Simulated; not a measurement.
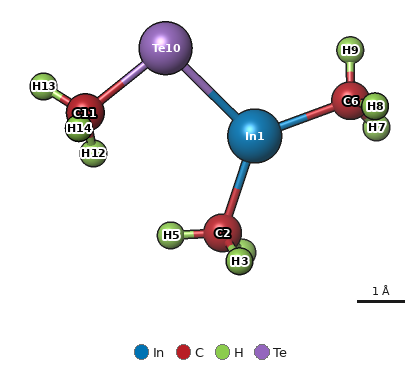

The structure (ball-and-stick view, seen at a tilt; atoms are numbered from 1 in the order of the input). Sticks mark near contacts.

# Single-point calculation of C3H9InTe

- system: C3H9InTe (InMe2(TeMe)), multiplicity 3
- method: UKS PBE0-D4/def2-TZVP

The geometry comes from this level: PBE-D4/def2-SVP.

## What the program printed
```
Functional definition: PBE0
  name "PBE0"
  cite "Adamo & Barone, J. Chem. Phys. 110, 6158 (1999) doi:10.1063/1.478522"
  cite "Perdew, Burke & Ernzerhof, Phys. Rev. Lett. 77, 3865 (1996) doi:10.1103/PhysRevLett.77.3865"
  parent pbe
  parameter a = 0.25
  parameter kappa = 0.804
  parameter beta = 0.06672455060314922
  exchange = (1 - a)*pbe_x(kappa = kappa, mu = beta*pi^2/3) + a*exact_x
  correlation = pbe_c(beta = beta)
these checks for a lower state are left out or cut short: starts
1855 factors; their error is unknown
mean field evaluation 1: about -15698.6640 eV, gradient 6.4e1 eV
mean field evaluation 2: about -15652.5296 eV, gradient 1.0e2 eV
mean field evaluation 4: about -15717.9070 eV, gradient 1.7e1 eV
mean field evaluation 8: about -15719.7573 eV, gradient 5.3e-1 eV
mean field evaluation 16: about -15719.9350 eV, gradient 4.5e-1 eV
mean field evaluation 32: about -15719.9357 eV, gradient 4.7e-5 eV
mean field -15719.93574259 eV, -577.6969831850 hartree, gradient 1.0e-5 eV, S^2 2.006842; 0 other end points of the search recorded, 0 dependent functions left out
reference -15719.93580100 eV, -577.6969853315 hartree; 37, 35 occupied and 210, 212 virtual orbitals, 1855 factors
Total energy: -15720.20653427 eV, -577.7069345957 hartree
Checks for a lower state left out: starts
```

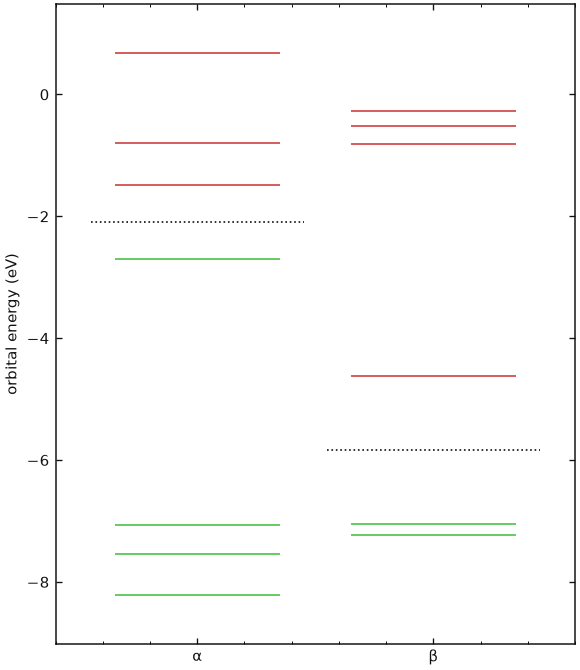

Orbital energies near the frontier for α and β spins; the dotted line parts filled from empty levels, and levels within 0.02 eV of each other stand side by side. α: highest filled −2.70 eV, lowest empty −1.49 eV, 1.21 eV apart; β: highest filled −7.06 eV, lowest empty −4.62 eV, 2.44 eV apart.

The run was set up as follows.

## The input
```yaml
crystal:
  periodic: [false, false, false]
  atoms:
    - {symbol: In, position_ang: [-0.191634, 0.709836, -0.362144]}
    - {symbol: C, position_ang: [1.901127, 0.134297, -0.084534]}
    - {symbol: H, position_ang: [2.340969, 0.754470, 0.721856]}
    - {symbol: H, position_ang: [2.463755, 0.320208, -1.020298]}
    - {symbol: H, position_ang: [1.989931, -0.932434, 0.193652]}
    - {symbol: C, position_ang: [-0.955502, 2.564273, -1.228216]}
    - {symbol: H, position_ang: [-0.275656, 2.927964, -2.023209]}
    - {symbol: H, position_ang: [-1.016085, 3.334538, -0.433106]}
    - {symbol: H, position_ang: [-1.967240, 2.407907, -1.647997]}
    - {symbol: Te, position_ang: [-2.091342, -1.080307, 0.468212]}
    - {symbol: C, position_ang: [-0.711886, -2.593907, 1.259143]}
    - {symbol: H, position_ang: [0.252741, -2.543197, 0.724126]}
    - {symbol: H, position_ang: [-1.177704, -3.582109, 1.092903]}
    - {symbol: H, position_ang: [-0.561483, -2.421539, 2.339613]}
basis:
  gaussian: {orbitals: def2-TZVP}
magnetization: {spin_polarized: true, initial_magnetization: 2}
hamiltonian: {xc: pbe0, dispersion: d4}
scf: {omitted_lower_state_checks: [starts]}
output: {orbitals: {seedname: orbitals}}
```

Launch command:
```bash
dft run in.yaml --threads 2 --pin off --events-out ev --progress --plain --max-ram 32768MiB --backend cpu
```

## Results in brief

| quantity | value |
| --- | --- |
| outcome | converged |
| total energy | −15720.2065 eV |
| mean-field energy | −15719.9358 eV |
| dispersion energy | −0.2707 eV |
| ⟨S²⟩ | 2.007 |
| SCF solution under orbital rotations | stable |
| HOMO (either spin) | −2.70 eV |
| LUMO (either spin) | −4.62 eV |
| hardware | 2 CPU threads, shared host |
| wall time | 29 s (CPU time 55 s) |
| peak memory | 1.1 GiB |

Hardware: 2 threads of AMD EPYC 7R13. The machine was shared with other jobs. The program was a development build.
